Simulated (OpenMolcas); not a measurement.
Run report: Mn⁴⁺, multiconfigurational calculation

Mn⁴⁺, among 6 point charges of −2.2 e at 2 Å, octahedron (Oh), whose field is part of the energies. Computed at this level: state-averaged CASSCF, active space 3 electrons in the shell 3d, basis ANO-RCC-VDZP, DKH2 scalar Hamiltonian, spin-orbit coupling by RASSI with atomic mean-field integrals (OpenMolcas).

**Input file**
```
&GATEWAY
Coord
1

Mn 0.0 0.0 0.0
Basis=ANO-RCC-VDZP
Group=XYZ
NoMove
AngMom=0.0 0.0 0.0
AMFI
XField
3 Angstrom 0
2.000000 0.000000 0.000000 -2.200000
0.000000 2.000000 0.000000 -2.200000
0.000000 0.000000 2.000000 -2.200000
&SEWARD
&RASSCF
FileOrb=start.orb
Symmetry=1
Spin=4
nActEl=3 0 0
Inactive=3 6
Ras2=5 0
CIRoot=10 10 1
SDav=10
CIMx=300
Iter=120 100
PrWF=0.3
OrbListing=Nothing
MaxOrb=0
>>> COPY $Project.JobIph JOB001
&RASSCF
FileOrb=start.orb
Symmetry=1
Spin=2
nActEl=3 0 0
Inactive=3 6
Ras2=5 0
CIRoot=40 40 1
SDav=40
CIMx=300
Iter=120 100
PrWF=0.3
OrbListing=Nothing
MaxOrb=0
>>> COPY $Project.JobIph JOB002
&RASSI
NrOfJobIphs=2 10 40
1 2 3 4 5 6 7 8 9 10
1 2 3 4 5 6 7 8 9 10 11 12 13 14 15 16 17 18 19 20 21 22 23 24 25 26 27
28 29 30 31 32 33 34 35 36 37 38 39 40
IphNames
JOB001
JOB002
EJob
SpinOrbit
DIPRint=1.0
SOCoupling=1000.0
Subsets=2
Property=9
'ANGMOM' 1 'ANGMOM' 2 'ANGMOM' 3 'MLTPL  1' 1 'MLTPL  1' 2 'MLTPL  1' 3
'AMFI' 1 'AMFI' 2 'AMFI' 3
SOProperty=3
'ANGMOM' 1 'ANGMOM' 2 'ANGMOM' 3
```

The file start.orb holds starting orbitals from an earlier step. A driver script formed the levels outside the program, from RASSI's spin-orbit matrix and the active-space energies, averaged over the components of each term or state.

Hardware: 1 thread of Arm Neoverse V2, 24 GiB of memory available, shared host.

Launched with:
```bash
OMP_NUM_THREADS=1 MOLCAS_MEM=1689 MOLCAS_PROJECT=a pymolcas a.inp > a.log  # once for each step of the input, in one work folder
```

**Log (extracts)**
```
--- SEWARD ---
Basis set label: MN.ANO-RCC...5S4P2D1F.

      Electronic valence basis set:
      ------------------
      Associated Effective Charge  25.000000 au
      Associated Actual Charge     25.000000 au
      Nuclear Model: Point charge

      Shell  nPrim  nBasis  Cartesian Spherical Contaminant
         s      21       5        X
         p      15       4        X
         d      10       2                 X
         f       6       1                 X
                  Relativistic Douglas-Kroll-Hess integrals:
                    - DKH order of Hamiltonian: 2
                    - DKH order of Properties : 0
                  Atomic mean-field integrals
--- RASSCF ---
Wave function specifications:
      -----------------------------

      Number of closed shell electrons          18
      Number of electrons in active shells       3
      Max number of holes in RAS1 space          0
      Max nr of electrons in RAS3 space          0
      Number of inactive orbitals                9
      Number of active orbitals                  5
      Number of secondary orbitals              20
      Spin quantum number                      1.5
      State symmetry                             1
Orbital specifications:
      -----------------------

      Symmetry species                           1   2
                                                ag  au
      Frozen orbitals                            0   0
      Inactive orbitals                          3   6
      Active orbitals                            5   0
      RAS1 orbitals                              0   0
      RAS2 orbitals                              5   0
      RAS3 orbitals                              0   0
      Secondary orbitals                         7  13
      Deleted orbitals                           0   0
      Number of basis functions                 15  19
      Number of CSFs                            10
      Number of root(s) required                10
      Iter CI   SX   CI       RASSCF       Energy    max ROT     max BLB   max BLB  Level Ln srch  Step   QN
          iter iter root      energy       change     param      element    value   shift minimum  type update
 Nr of preliminary CI iterations:   1
      Total energies have been shifted. Add                -1000.00 au
        1   1    5    0  -167.08948146    0.00E+00  -2.40E-01*   5  11 2 -5.90E-01*  0.00   0.00    SX    NO
        2   1    5    0  -167.48168004   -3.92E-01* -3.82E-02    6  12 2  2.09E-01*  0.09   0.00    SX    NO
        3   1    4    0  -167.49541754   -1.37E-02* -2.37E-02    6  12 2 -3.71E-02*  0.02   0.00    SX    NO
        4   1    4    0  -167.49686315   -1.45E-03* -9.73E-03    6  12 2  2.00E-02*  0.05   0.00    SX    NO
        5   1    4    0  -167.49713920   -2.76E-04*  2.92E-03    6  12 2 -8.25E-03*  0.03   0.70    QN   YES
        6   1    3    0  -167.49720067   -6.15E-05* -2.91E-05    6  12 2 -5.75E-05   0.04   1.01    QN   YES
        7   1    2    0  -167.49720067   -5.05E-09   3.12E-07    4  10 2  1.12E-06   0.04   1.00    QN   YES
      Convergence after  7 iterations
        8   1    2    0  -167.49720067    0.00E+00   3.12E-07    6  12 2  8.71E-08   0.04   1.00    QN   YES
      Natural orbitals and occupation numbers for root  1
      sym 1:  -0.000000   1.000000  -0.000000   1.000000   1.000000
      Natural orbitals and occupation numbers for root  2
      sym 1:   1.000000   0.019672   0.019672   0.980328   0.980328
      Natural orbitals and occupation numbers for root  3
      sym 1:   1.000000   0.980326   0.980326   0.019674   0.019674
::    RASSCF root number  1 Total energy:  -1167.53976104
::    RASSCF root number  2 Total energy:  -1167.52713404
::    RASSCF root number  3 Total energy:  -1167.52713404
::    RASSCF root number  4 Total energy:  -1167.52713404
::    RASSCF root number  5 Total energy:  -1167.51727033
::    RASSCF root number  6 Total energy:  -1167.51727033
::    RASSCF root number  7 Total energy:  -1167.51727033
::    RASSCF root number  8 Total energy:  -1167.43301086
::    RASSCF root number  9 Total energy:  -1167.43301086
::    RASSCF root number 10 Total energy:  -1167.43301086
--- RASSCF ---
Wave function specifications:
      -----------------------------

      Number of closed shell electrons          18
      Number of electrons in active shells       3
      Max number of holes in RAS1 space          0
      Max nr of electrons in RAS3 space          0
      Number of inactive orbitals                9
      Number of active orbitals                  5
      Number of secondary orbitals              20
      Spin quantum number                      0.5
      State symmetry                             1
Orbital specifications:
      -----------------------

      Symmetry species                           1   2
                                                ag  au
      Frozen orbitals                            0   0
      Inactive orbitals                          3   6
      Active orbitals                            5   0
      RAS1 orbitals                              0   0
      RAS2 orbitals                              5   0
      RAS3 orbitals                              0   0
      Secondary orbitals                         7  13
      Deleted orbitals                           0   0
      Number of basis functions                 15  19
      Number of CSFs                            40
      Number of root(s) required                40
      Iter CI   SX   CI       RASSCF       Energy    max ROT     max BLB   max BLB  Level Ln srch  Step   QN
          iter iter root      energy       change     param      element    value   shift minimum  type update
 Nr of preliminary CI iterations:   1
      Total energies have been shifted. Add                -1000.00 au
        1   1    3    0  -167.36371705    0.00E+00  -1.48E-02    7  14 1 -1.16E-02*  0.03   0.00    SX    NO
        2   1    4    0  -167.36438841   -6.71E-04* -4.21E-03    5  10 2 -1.15E-02*  0.02   0.00    SX    NO
        3   1    4    0  -167.36445718   -6.88E-05* -2.00E-03    5  10 2  4.10E-03*  0.02   0.00    SX    NO
        4   1    4    0  -167.36446980   -1.26E-05* -8.47E-04    5  10 2 -1.84E-03*  0.02   0.00    SX    NO
        5   1    4    0  -167.36447213   -2.34E-06*  2.56E-04    5  10 2  7.88E-04*  0.02   0.70    QN   YES
        6   1    2    0  -167.36447267   -5.36E-07*  4.71E-07    5  10 2  8.29E-07   0.02   1.00    QN   YES
        7   1    1    0  -167.36447267    1.36E-12  -2.40E-10    6   9 2  5.58E-08   0.02   0.17    QN   YES
      Convergence after  7 iterations
        8   1    1    0  -167.36447267   -4.32E-12  -2.40E-10    6   9 2  5.61E-08   0.02   0.17    QN   YES
      Natural orbitals and occupation numbers for root  1
      sym 1:   0.942836   0.822578   0.183640   0.872494   0.178452
      Natural orbitals and occupation numbers for root  2
      sym 1:   0.886111   0.815769   0.178452   0.936027   0.183640
      Natural orbitals and occupation numbers for root  3
      sym 1:   0.845878   0.759964   0.363615   0.821981   0.208562
::    RASSCF root number  1 Total energy:  -1167.43847688
::    RASSCF root number  2 Total energy:  -1167.43847688
::    RASSCF root number  3 Total energy:  -1167.43665770
::    RASSCF root number  4 Total energy:  -1167.43665770
::    RASSCF root number  5 Total energy:  -1167.43665770
::    RASSCF root number  6 Total energy:  -1167.43462236
::    RASSCF root number  7 Total energy:  -1167.42985102
::    RASSCF root number  8 Total energy:  -1167.42985102
::    RASSCF root number  9 Total energy:  -1167.42985102
::    RASSCF root number 10 Total energy:  -1167.40852628
::    RASSCF root number 11 Total energy:  -1167.40852628
::    RASSCF root number 12 Total energy:  -1167.40852628
::    RASSCF root number 13 Total energy:  -1167.40647647
::    RASSCF root number 14 Total energy:  -1167.40647647
::    RASSCF root number 15 Total energy:  -1167.40647647
::    RASSCF root number 16 Total energy:  -1167.40036264
::    RASSCF root number 17 Total energy:  -1167.40036264
::    RASSCF root number 18 Total energy:  -1167.39738116
::    RASSCF root number 19 Total energy:  -1167.39738116
::    RASSCF root number 20 Total energy:  -1167.39738116
::    RASSCF root number 21 Total energy:  -1167.39543193
::    RASSCF root number 22 Total energy:  -1167.39543193
::    RASSCF root number 23 Total energy:  -1167.39543193
::    RASSCF root number 24 Total energy:  -1167.38727184
::    RASSCF root number 25 Total energy:  -1167.38727184
::    RASSCF root number 26 Total energy:  -1167.38727184
::    RASSCF root number 27 Total energy:  -1167.38154743
::    RASSCF root number 28 Total energy:  -1167.38154743
::    RASSCF root number 29 Total energy:  -1167.31397775
::    RASSCF root number 30 Total energy:  -1167.31205898
--- RASSI ---
SPIN-FREE ENERGIES:
  (Shifted by EMIN (a.u.) =      -1167.5397610379)

 SF State       Relative EMIN(au)   Rel lowest level(eV)    D:o, cm**(-1)      L_eff

     1             0.0000000000        0.0000000000              0.0000         3.0
     2             0.0126269987        0.3435981396           2771.3059         3.0
     3             0.0126269987        0.3435981396           2771.3059         3.0
     4             0.0126269987        0.3435981396           2771.3059         3.0
     5             0.0224907052        0.6120032654           4936.1392         3.0
     6             0.0224907052        0.6120032654           4936.1392         3.0
     7             0.0224907052        0.6120032654           4936.1392         3.0
    11             0.1012841566        2.7560823047          22229.3029         4.0
    12             0.1012841566        2.7560823047          22229.3029         4.0
    13             0.1031033414        2.8055848455          22628.5678         4.0
    14             0.1031033414        2.8055848455          22628.5678         4.0
    15             0.1031033414        2.8055848455          22628.5678         4.0
    16             0.1051386758        2.8609691174          23075.2721         4.0
     8             0.1067501816        2.9048204232          23428.9568         1.0
     9             0.1067501816        2.9048204232          23428.9568         1.0
    10             0.1067501816        2.9048204232          23428.9568         1.0
    17             0.1099100181        2.9908039552          24122.4607         4.0
    18             0.1099100181        2.9908039552          24122.4607         4.0
    19             0.1099100181        2.9908039552          24122.4607         4.0
    20             0.1312347609        3.5710797690          28802.7008         3.8
    21             0.1312347609        3.5710797690          28802.7008         3.8
    22             0.1312347609        3.5710797690          28802.7008         3.8
    23             0.1332845661        3.6268578096          29252.5810         4.6
    24             0.1332845661        3.6268578096          29252.5810         4.6
    25             0.1332845661        3.6268578096          29252.5810         4.6
    26             0.1393983935        3.7932235269          30594.4110         4.3
    27             0.1393983935        3.7932235269          30594.4110         4.3
    28             0.1423798737        3.8743537359          31248.7703         4.1
    29             0.1423798737        3.8743537359          31248.7703         4.1
    30             0.1423798737        3.8743537359          31248.7703         4.1
    31             0.1443291097        3.9273951509          31676.5781         4.2
    32             0.1443291097        3.9273951509          31676.5781         4.2
    33             0.1443291097        3.9273951509          31676.5781         4.2
    34             0.1524891930        4.1494423292          33467.5094         2.8
    35             0.1524891930        4.1494423292          33467.5094         2.8
    36             0.1524891930        4.1494423292          33467.5094         2.8
    37             0.1582136065        4.3052115555          34723.8730         3.1
    38             0.1582136065        4.3052115555          34723.8730         3.1
    39             0.2257832909        6.1438763376          49553.7045         3.0
    40             0.2277020577        6.1960886421          49974.8252         3.0
Eigenvalues of complex Hamiltonian:
   -----------------------------------
  (Shifted by EMIN (a.u.) =      -1167.5397610379)

 SO State       Relative EMIN(au)   Rel lowest level(eV)    D:o, cm**(-1)     J-value

     1            -0.0005800543        0.0000000000              0.0000         2.5
     2            -0.0005800543        0.0000000000              0.0000         2.4
     3            -0.0005800543        0.0000000000              0.0000         2.5
     4            -0.0005800543        0.0000000000              0.0000         2.5
     5             0.0116478984        0.3327395435           2683.7254         2.4
     6             0.0116478984        0.3327395435           2683.7254         2.4
     7             0.0120492070        0.3436597063           2771.8025         2.5
     8             0.0120492070        0.3436597063           2771.8025         2.5
     9             0.0120492070        0.3436597062           2771.8025         2.4
    10             0.0120492070        0.3436597062           2771.8025         2.4
    11             0.0125721555        0.3578898597           2886.5764         2.6
    12             0.0125721555        0.3578898598           2886.5764         2.9
    13             0.0125721555        0.3578898597           2886.5764         2.6
    14             0.0125721555        0.3578898598           2886.5764         2.9
    15             0.0129716598        0.3687609260           2974.2575         2.9
    16             0.0129716598        0.3687609260           2974.2575         2.9
    17             0.0211076729        0.5901531223           4759.9059         2.4
    18             0.0211076729        0.5901531223           4759.9059         2.4
    19             0.0217074509        0.6064739127           4891.5420         2.9
    20             0.0217074509        0.6064739127           4891.5420         2.9
    21             0.0217074509        0.6064739127           4891.5420         2.6
    22             0.0217074509        0.6064739127           4891.5420         2.6
    23             0.0237422231        0.6618428859           5338.1229         2.7
    24             0.0237422231        0.6618428859           5338.1229         2.7
    25             0.0237422231        0.6618428859           5338.1229         3.7
    26             0.0237422231        0.6618428859           5338.1229         3.8
    27             0.0249109601        0.6936458375           5594.6310         3.5
    28             0.0249109601        0.6936458375           5594.6310         3.5
    29             0.1004869215        2.7501725158          22181.6373         3.0
    30             0.1004869215        2.7501725158          22181.6373         3.0
    31             0.1004869215        2.7501725158          22181.6373         3.0
    32             0.1004869215        2.7501725158          22181.6373         3.0
    33             0.1023821296        2.8017437558          22597.5874         2.8
    34             0.1023821296        2.8017437558          22597.5874         2.8
    35             0.1033079347        2.8269361939          22800.7781         3.4
    36             0.1033079347        2.8269361939          22800.7781         3.4
    37             0.1033079347        2.8269361939          22800.7781         3.6
    38             0.1033079347        2.8269361939          22800.7781         3.6
    39             0.1049866528        2.8726164407          23169.2141         0.5
    40             0.1049866528        2.8726164407          23169.2141         0.5
    41             0.1057254997        2.8927214897          23331.3723         1.4
Weights of the five most important spin-orbit-free states for each spin-orbit state.

 SO State  Total energy (au)           Spin-free states, spin, and weights
 -------------------------------------------------------------------------------------------------------
    1        -0.000580       1 1.5  0.9602    3 1.5  0.0139    2 1.5  0.0127    4 1.5  0.0123   17 0.5  0.0002
    2        -0.000580       1 1.5  0.9602    4 1.5  0.0157    2 1.5  0.0137    3 1.5  0.0094   18 0.5  0.0002
    3        -0.000580       1 1.5  0.9602    2 1.5  0.0189    4 1.5  0.0118    3 1.5  0.0081   19 0.5  0.0002
    4        -0.000580       1 1.5  0.9602    3 1.5  0.0203    4 1.5  0.0119    2 1.5  0.0066   17 0.5  0.0002
    5         0.011648       4 1.5  0.3286    3 1.5  0.3286    2 1.5  0.3286    7 1.5  0.0046    5 1.5  0.0046
    6         0.011648       4 1.5  0.3286    3 1.5  0.3286    2 1.5  0.3286    5 1.5  0.0046    6 1.5  0.0046
    7         0.012049       4 1.5  0.4712    2 1.5  0.2479    3 1.5  0.1785    7 1.5  0.0412    6 1.5  0.0375
    8         0.012049       4 1.5  0.4790    3 1.5  0.2105    2 1.5  0.2081    6 1.5  0.0403    7 1.5  0.0397
    9         0.012049       3 1.5  0.4199    2 1.5  0.3505    4 1.5  0.1272    5 1.5  0.0516    1 1.5  0.0198
   10         0.012049       2 1.5  0.3903    3 1.5  0.3879    4 1.5  0.1194    5 1.5  0.0527    1 1.5  0.0198
   11         0.012572       4 1.5  0.5041    2 1.5  0.2422    3 1.5  0.2064    1 1.5  0.0189    7 1.5  0.0124
   12         0.012572       3 1.5  0.4288    2 1.5  0.3929    4 1.5  0.1310    1 1.5  0.0189    5 1.5  0.0150
```

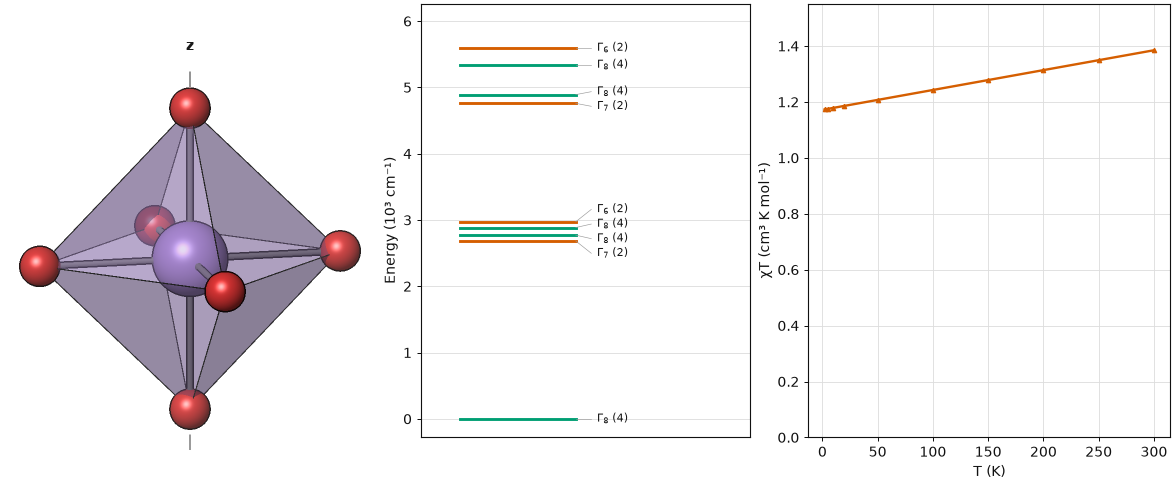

Mn⁴⁺ (3d³) among 6 point charges of −2.2 e at 2 Å, arranged as: octahedron (Oh), with its levels and susceptibility. Labels give the representation in O, Td, D4 or D3 as the site allows (double group for half-integer spin) where it could be assigned and, in brackets, the degeneracy; spin-free states, where drawn, share the zero of the spin-orbit levels. Powder susceptibility by Van Vleck's formula. The ground level is Γ₈, 4-fold degenerate, 100 % from states of spin multiplicity 4. The next level lies at 2,680 cm⁻¹ (Γ₇). χT is 1.17 cm³ K mol⁻¹ at 2 K and 1.39 at 300 K, an effective moment of 3.33 μB.

**Summary**

```tsv
quantity	value
outcome	converged
energy of the lowest spin-free term	−1167.53976 hartree
energy of the lowest spin-orbit level	−1167.54034 hartree
largest spread among components of a term	0.0 cm⁻¹
wall time	8.2 s
```

**Notes**

Without dynamic correlation the splittings between terms come out too large, often by 20 to 50 %. Limits: point charges lack covalency, field too small at true ligand charges.
